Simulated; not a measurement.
# TiO2 (Anatase): G0W0 under other settings

A base run on TiO2 (Anatase), then changed inputs.

Main program and level: unnamed code; G0W0 on PBE, plane waves, PAW.

### Step 1. The structure

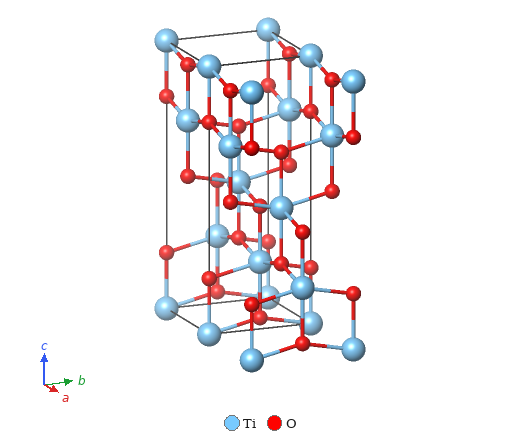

The starting structure, seen slightly off an axis (titanium blue, oxygen red). 2×1×1 cells are drawn. This picture shows the conventional cell, with its axes. Some periodic images of atoms are drawn too.

As a file:

```cif
data_structure
_symmetry_space_group_name_H-M 'I4_1/amd:1'
_symmetry_Int_Tables_number 141
_cell_length_a 3.7842
_cell_length_b 3.7842
_cell_length_c 9.5146
_cell_angle_alpha 90.000
_cell_angle_beta 90.000
_cell_angle_gamma 90.000
_cell_volume 136.25
loop_
_atom_site_label
_atom_site_type_symbol
_atom_site_symmetry_multiplicity
_atom_site_Wyckoff_symbol
_atom_site_fract_x
_atom_site_fract_y
_atom_site_fract_z
_atom_site_occupancy
Ti1 Ti 4 a 0.00000 0.00000 0.00000 1
O1 O 8 e 0.00000 0.00000 0.20810 1
```

The cell and positions come from the Crystallography Open Database and are kept as given unless a step says otherwise. The default PAW set here is soft_1. Its files were made with PBE.

### Step 2. The base run: 6×6×6 mesh, 88 empty bands, screening to 69 eV

G0W0 replaces the xc potential by the self-energy, built once from these orbitals. Only a window of levels is corrected, while the sums run over the empty bands that the input names.

input.yaml reads:

```yaml
crystal:
  lattice:
    - [-1.8921, 1.8921, 4.7573]
    - [1.8921, -1.8921, 4.7573]
    - [1.8921, 1.8921, -4.7573]
  atoms:
    - { symbol: Ti, position: [0.0, 0.0, 0.0] }
    - { symbol: Ti, position: [0.75, 0.25, 0.5] }
    - { symbol: O, position: [0.2081, 0.2081, 0.0] }
    - { symbol: O, position: [0.9581, 0.4581, 0.5] }
    - { symbol: O, position: [0.5419, 0.0419, 0.5] }
    - { symbol: O, position: [0.7919, 0.7919, 0.0] }
kpoints:
  mp_grid: { grid: [6, 6, 6] }
hamiltonian:
  xc: pbe
  pseudopotentials: { kind: paw, paw: { folder: "./paw" } }
scf:
  occupations: { method: fixed }
gw:
  n_empty_bands: 88
  ecut_chi: 69
  qp_bands: [v2, c2]
  qp_kpoints: band_edges
  screening: { model: contour_deformation }
```

Launch:

```console
dft run input.yaml --threads 3 --pin off --max-ram 92160MiB --backend cuda --events-out ev --progress --plain --runs-dir out --devices 1 --max-vram 13GiB
```

Numbers of over 12 decimals in the logs are rounded to 6 here.

Log:

```text
GPUs: using 1 of 1 available (devices: 1).
Engine: dft, x86_64-unknown-linux-gnu
Pseudopotentials: kind: paw
Pseudopotential: Ti, paw, valence charge 12, recommended cutoff 420 eV (normal), <dir>
Pseudopotential: O, paw, valence charge 6, recommended cutoff 420 eV (normal), <dir>
Functional definition: PBE
  parameter kappa = 0.804
  parameter beta = 0.066725
  exchange = pbe_x(kappa = kappa, mu = beta*pi^2/3)
  correlation = pbe_c(beta = beta)
device memory: the entry about to start is reckoned to put 1.2 GiB on a device that reports 50.5 GiB free (of which the cap on the GPU budget leaves the run 13.0 GiB)
GPU FFT provider: cuFFT
GPU libraries: cuBLAS 13.8.2, cuFFT 12.4.0, cuSOLVER 12.3.4
Crystal: 6 atoms, lattice volume = 68.125 Å³
Basis set: ecut = 420 eV, 1315 PW (Γ)
Bands: 30, of which v1, the nominal top of the filled ones, is band 24 counted from 1 (23 counted from 0)
Symmetry: 16 space group operations
Space group: I41/amd (ITA 141), of the structure as read, at distance tolerance 4.1e-5 Å
k-points: 30 of 216
Non-local potential: Ti, projectors of the file, l = 0: 3, l = 1: 2, l = 2: 3, l = 3: 1
Non-local potential: O, projectors of the file, l = 0: 2, l = 1: 2, l = 2: 1
PAW form: soft (Blöchl's): semilocal exchange-correlation on the pseudo side does not see the compensation charge
PAW one-centre angular grid: Ti, 590 points (default); XC on 64 Gauss nodes
PAW one-centre angular grid: O, 110 points (default); XC on 64 Gauss nodes
Initial density: superposition of atomic densities (chi_scale 0.1, normalization cell, long waves kept (reshape's long-wave potential 0.00 eV rms))
Initial wavefunctions: pseudopotential atomic-orbital guess
GPU buffer pool allocated for 64000 grid points (all kernels)
GPU transforms: local potential and band sums: pruned to the plane-wave sphere, on 40×40×40
Functional: x = pbe(κ = 0.804, μ = 0.219515), c = pbe(β = 0.066725)
SCF iter   1: F=—  HF=-7277.933441 eV  |F-HF|=—  |Δ(HF+E_count)|=         —  Δρ=6.36e-2  dr2=2.96e0  ethr=3.10e-3  ⟨swp⟩=4.1  Hψ=2978  notcnv=0  defer=72
preconditioner: auto → none  [insulator: Δε(μ)=2.403 eV  Ē_g=9.848 eV  n_scr=14 (ndim 8)  ℏωp=25.4 eV  f_vac=0.000  ε∞_Penn≈7.7]
SCF iter   2: F=—  HF=-7277.724738 eV  |F-HF|=—  |Δ(HF+E_count)|=   2.09e-1  Δρ=6.16e-2  dr2=2.05e0  ethr=3.10e-3  ⟨swp⟩=2.0  Hψ=1740  notcnv=0  defer=60
SCF iter   3: F=—  HF=-7277.596903 eV  |F-HF|=—  |Δ(HF+E_count)|=   1.28e-1  Δρ=3.58e-2  dr2=9.55e-1  ethr=3.10e-3  ⟨swp⟩=2.6  Hψ=1472  notcnv=0  defer=84
SCF iter   4: F=—  HF=-7277.503864 eV  |F-HF|=—  |Δ(HF+E_count)|=   9.30e-2  Δρ=1.83e-2  dr2=2.50e-1  ethr=1.99e-3  ⟨swp⟩=2.0  Hψ=1252  notcnv=0  defer=68
[...]
E_xc         = -520.828819
  E_vxc        = -659.145508  (∫ρ·V_xc dr)
  E_paw        = -2730.456885  (= ΣΔE_a)
  E_vpaw       = -513.310074  (= ΣTr[D̂ρ^β])
  E_aug_tail   = 0.002934  (compensation charges beyond the density's cutoff)
  E_ewald      = -3322.195552
  E_smearing   = -0.000000  (= −TS)
  E_closure    = -0.000000  (closes the sum)
  Σ components = -7277.486360   (vs F -7277.486360, Δ=0.00e0)
--- Band table (eV; the first three rows and the last of 30) ---
  k-point 0: bands = [... 20 lower, 6.5065, 6.5065, 6.7912, 6.7912, 9.3879, 10.1274, 11.2674, 11.2674, ... 2 higher]
  k-point 1: bands = [... 20 lower, 5.9276, 6.0996, 6.6121, 7.0021, 10.2271, 10.3299, 10.5242, 10.9644, ... 2 higher]
  k-point 2: bands = [... 20 lower, 5.1935, 6.3150, 6.6731, 7.1513, 10.3384, 10.5988, 10.7619, 11.0926, ... 2 higher]
  k-point 29: bands = [... 20 lower, 6.0020, 6.0020, 7.1396, 7.1396, 9.7448, 9.7448, 11.0455, 11.0455, ... 2 higher]
--- G₀W₀: contour deformation, 6 samples at zero and on the imaginary axis and 2 off it, 216 q-points, 88 empty bands' worth ---
  eigenvalues of the whole cell's RPA ε∞ on this k-mesh (on a slab, of 1 + 4πα/V) = 6.1055, 6.6502, 6.6502; static W/v taken at q = 0 is 0.153398
  bands read: the sum over 112 bands ends inside a degenerate multiplet in 3 slots, whose members it reads at an even weight; the widest, k=0: bands 112 to 113 (counted from 1) at 1/2 each
  gw.qp_kpoints: band_edges: 24 of 30 stored k-points solved, in 1 pass; an edge of the gap read off the rows below is read off those points alone
    valence top: of the k-points left out ik 7 came nearest to being solved in a further pass, in band 24 (counted from 1, as in the quasiparticle table): it holds the edge there only if its correction is more favourable than any solved in that band by at least 0.490 eV; those differ by 0.127 eV
    conduction bottom: of the k-points left out ik 27 came nearest to being solved in a further pass, in band 25 (counted from 1, as in the quasiparticle table): it holds the edge there only if its correction is more favourable than any solved in that band by at least 0.891 eV; those differ by 0.169 eV
    ik  band        ε_KS         Σx   Σc(E_QP)       V_xc       Z   E_QP_lin       E_QP  E_QP is
     0    23      6.7912   -25.3257     4.9585   -20.3302  0.7103     6.7542     6.7542  root
     0    24      6.7912   -25.3257     4.9585   -20.3302  0.7103     6.7542     6.7542  root
     0    25      9.3879   -13.0768    -6.1523   -20.7944  0.7359    11.0041    10.9532  root
     0    26     10.1274   -13.4554    -6.9955   -22.1390  0.7159    11.8915    11.8154  root
     1    23      6.6121   -25.8920     4.9676   -20.8977  0.7181     6.5854     6.5854  root
     1    24      7.0021   -25.7484     4.9315   -20.8083  0.7170     6.9935     6.9935  root
     1    25     10.2271   -13.3659    -7.0448   -22.0972  0.7158    11.9903    11.9137  root
     1    26     10.3299   -14.3026    -6.0595   -21.9284  0.7172    11.9581    11.8962  root
[...]
29    23      7.1396   -26.1480     4.8167   -21.3832  0.7224     7.1914     7.1915  root
    29    24      7.1396   -26.1480     4.8167   -21.3832  0.7224     7.1914     7.1915  root
    29    25      9.7448   -13.2315    -6.5547   -21.4122  0.7269    11.4340    11.3708  root
    29    26      9.7448   -13.2315    -6.5547   -21.4122  0.7269    11.4340    11.3708  root
[key lines of the parts left out:]
SCF converged after 8 iterations
Free energy (F): -7277.486360 eV
Fermi energy:    7.218375 eV
```

Elapsed: 33 s, on 1 × NVIDIA H100 80GB HBM3 (shared by 6 runs) with 3 threads of AMD EPYC 7R13 (Zen 3), shared host; peak memory 1.2 GiB; 46 s of CPU time.

Reading the cycles: dr2 is the Hartree energy of the density residual (eV), the measure of convergence; HF is the Harris–Foulkes estimate of the energy, which meets the free energy F at convergence.

This step gave:

| Property | Result |
| --- | --- |
| bands summed | 112 |
| RPA ε∞ on this mesh (eigenvalues) | 6.105, 6.650, 6.650 |
| plane waves in the screening matrix | 103 |
| q-points in the mesh | 216 |
| G0W0 gap on the mesh | 3.709 eV |
| k of the valence top | 0, 0, -0.5 |
| k of the conduction bottom | 0, 0, 0 |
| starting gap on the mesh | 2.170 eV |
| Z at the valence top | 0.7171 |
| Z at the conduction bottom | 0.7359 |
| least direct G0W0 gap on the computed points | 4.022 eV |

The gap on the mesh goes from 2.17 eV to 3.71 eV, a correction of +1.54 eV. Between the two edge states, bare exchange in place of the xc potential would open the gap by 12.59 eV, and correlation takes back 11.05 eV.

### Step 3. Variant: static remainder

This step: G0W0 on PBE, plane waves, norm-conserving pseudopotentials.

input.yaml: that of step 2 with these lines changed.

```diff
@@ -16,3 +16,3 @@
   xc: pbe
-  pseudopotentials: { kind: paw, paw: { folder: "./paw" } }
+  pseudopotentials: { kind: nc }
 scf:
@@ -20,4 +20,4 @@
 gw:
-  n_empty_bands: 88
-  ecut_chi: 69
+  n_empty_bands: 71
+  ecut_chi: 100
   qp_bands: [v2, c2]
@@ -25 +25,2 @@
   screening: { model: contour_deformation }
+  static_remainder: true
```

Log:

```text
Warning: gw takes pair_densities: pseudo, which can misplace gaps by tens of per cent, since gw.static_remainder lacks the terms of the atoms
GPUs: using 1 of 1 available (devices: 1).
[...]
GPU FFT provider: cuFFT
GPU libraries: cuBLAS 13.8.2, cuFFT 12.4.0, cuSOLVER 12.3.4
Crystal: 6 atoms, lattice volume = 68.125 Å³
Basis set: ecut = 1240 eV, 6747 PW (Γ)
Bands: 30, of which v1, the nominal top of the filled ones, is band 24 counted from 1 (23 counted from 0)
[... 1 set-up line as in the run before ...]
[...]
k-points: 30 of 216
[...]
GPU buffer pool allocated for 262144 grid points (all kernels)
[...]
SCF iter   1: F=—  HF=-5102.799641 eV  |F-HF|=—  |Δ(HF+E_count)|=         —  Δρ=6.80e-2  dr2=3.10e0  ethr=3.10e-3  ⟨swp⟩=5.3  Hψ=3589  notcnv=0  defer=70
[...]
SCF iter  11: F=-5102.047729 eV  HF=-5102.047729 eV  |F-HF|=1.31e-9  |Δ(HF+E_count)|=   1.35e-8  Δρ=1.60e-6  dr2=1.53e-9  ethr=2.08e-10  ⟨swp⟩=13.1  Hψ=3599  notcnv=0
SCF 1 converged in 11 iterations: F = -5102.047729 eV  dr2 = 1.53e-9
[...]
NSCF: frozen V_eff on 30 k-points
[...]
G₀W₀ screening: q 1/30
[... further progress lines ...]
[...]
SCF converged after 11 iterations
Free energy (F): -5102.047729 eV
[...]
Internal energy: -5102.047729 eV  (E = F + TS)
E sigma→0 (E₀):  -5102.047729 eV
Fermi energy:    7.267418 eV
[...]
--- Band table (eV; the first three rows and the last of 30) ---
  k-point 0: bands = [... 20 lower, 6.5485, 6.5485, 6.8363, 6.8363, 9.4351, 10.1802, 11.3181, 11.3181, ... 2 higher]
  k-point 1: bands = [... 20 lower, 5.9693, 6.1438, 6.6547, 7.0467, 10.2811, 10.3803, 10.5762, 11.0153, ... 2 higher]
  k-point 2: bands = [... 20 lower, 5.2436, 6.3575, 6.7212, 7.2000, 10.3929, 10.6500, 10.8151, 11.1477, ... 2 higher]
  k-point 29: bands = [... 20 lower, 6.0474, 6.0474, 7.1841, 7.1841, 9.7946, 9.7946, 11.1054, 11.1054, ... 2 higher]
[...]
static-remainder magnitude (band-truncation diagnostic): 1.6457 eV
[...]
0    23      6.8363   -24.6230     4.5838   -19.6920  0.7057     6.4864     6.4891  root
     0    24      6.8363   -24.6230     4.5838   -19.6920  0.7057     6.4864     6.4891  root
     0    25      9.4351   -12.0147    -6.5896   -19.6182  0.7335    10.4684    10.4491  root
     0    26     10.1802   -12.2553    -7.4543   -20.8125  0.7130    11.3124    11.2832  root
     1    23      6.6547   -25.1004     4.5544   -20.1611  0.7148     6.2667     6.2699  root
     1    24      7.0467   -24.9875     4.5284   -20.1115  0.7126     6.6967     6.6992  root
     1    25     10.2811   -12.1586    -7.5031   -20.7630  0.7129    11.4117    11.3824  root
     1    26     10.3803   -13.1585    -6.5263   -20.6910  0.7140    11.4094    11.3865  root
[...]
29    23      7.1841   -25.3267     4.3820   -20.6236  0.7183     6.8610     6.8630  root
    29    24      7.1841   -25.3267     4.3820   -20.6236  0.7183     6.8610     6.8630  root
    29    25      9.7946   -12.1059    -7.0015   -20.1666  0.7242    10.8777    10.8539  root
    29    26      9.7946   -12.1059    -7.0015   -20.1666  0.7242    10.8777    10.8539  root
```

Elapsed: 59 s, on 1 × NVIDIA H100 80GB HBM3 (shared by 6 runs) with 3 threads; peak memory 1.5 GiB.

Against the base:

| setting | base | variant |
| --- | --- | --- |
| files | default PAW | norm-conserving |
| empty bands | 88 | 71 |
| screening cutoff (eV) | 69 | 100 |
| static remainder | - | true |

| quantity | variant | base |
| --- | --- | --- |
| starting gap on the mesh | 2.168 | 2.170 |
| G0W0 gap on the mesh | 3.497 | 3.709 |
| least direct G0W0 gap on the computed points | 3.836 | 4.022 |
| Z at the valence top | 0.713 | 0.717 |
| Z at the conduction bottom | 0.733 | 0.736 |

### Step 4. Summary of results

* base: 3.71 eV, 33 s
* static remainder: 3.50 eV, 59 s

Static remainder: the gap moves by −0.21 eV (the plane-wave cutoff goes from 420 to 1240 eV); such settings are too crude to quote. The variant differs from the base in files, empty bands, screening cutoff and static remainder together, so the change can't be laid to one of them. This option needs pseudo pair densities, which the log warns can misplace gaps. All runs here use a coarse mesh and modest cutoffs; they test settings and are not final values.

[Paths, hosts, dates, memory and timing lines, banners, echoed tables and standing remarks are left out of the program output.]

[Logs are printed without paths, hosts, clocks, repeated set-up lines and the standing remarks that a program may print on its own settings, such as how far it seeks lower states.]

[Runs of the session that timed out or met a known fault of the program may be left out.]

[Cells called generated may have been cut or substituted from an entry of the Crystallography Open Database or the Materials Project.]

[Hosts, paths, dates, database ids (printed as entryN), source tags and the programs' standing remarks are cut or masked in the printed files.]
